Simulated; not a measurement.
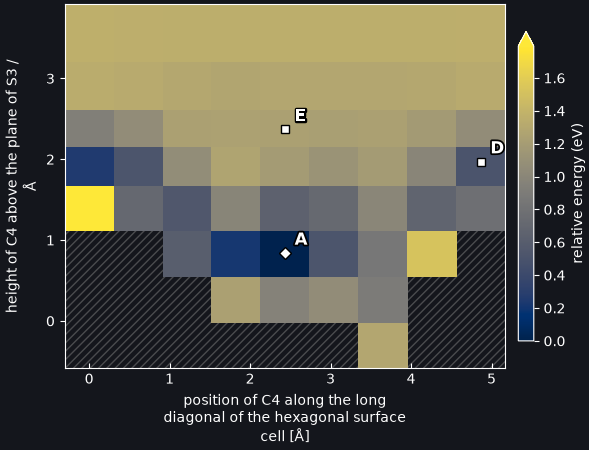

C on a two-dimensional sheet of WS₂ (1H type) (3 atoms of substrate and one adsorbate in a 1 × 1 cell). C is moved along a line over the surface and along the normal, above a rigid substrate. The first coordinate is: position of C4 along the long diagonal of the hexagonal surface cell, from above S3; the second: height of C4 above the plane of S3. The grid has 9 × 8 points. At 16 points there is no value (left out of the scan, as a rule where atoms come close). Points are written as (first, second). Energies: eV, counted from the lowest grid point. Energies and slopes of some neighbouring points disagree (a jump in structure or state, or too coarse a mesh). Method: DFT PBE+D3(BJ), scalar-relativistic, plane waves, PAW. Settings: cutoff 420 eV, k-mesh 9×9×1, gaussian smearing 0.05 eV, spin-polarised.

The picture shows one coloured cell a grid point, one colour for all values above the top of the scale, hatched blanks where no value was computed, lettered points.

Rank the lettered points by energy, lowest first.

A (0.00 eV), D (0.51 eV), E (1.24 eV).

PAW datasets: the set soft_1.

Run time: the run behind this (4 atoms in its input) took 29 min of wall time on one thread of AMD EPYC 7R43 (Zen 3). Launch command: `dft run input.yaml --threads 1 --pin off --max-ram 3072MiB --backend cpu --events-out ev --progress --plain --runs-dir out`. The host was shared, so the time is rough. The program was a development build.
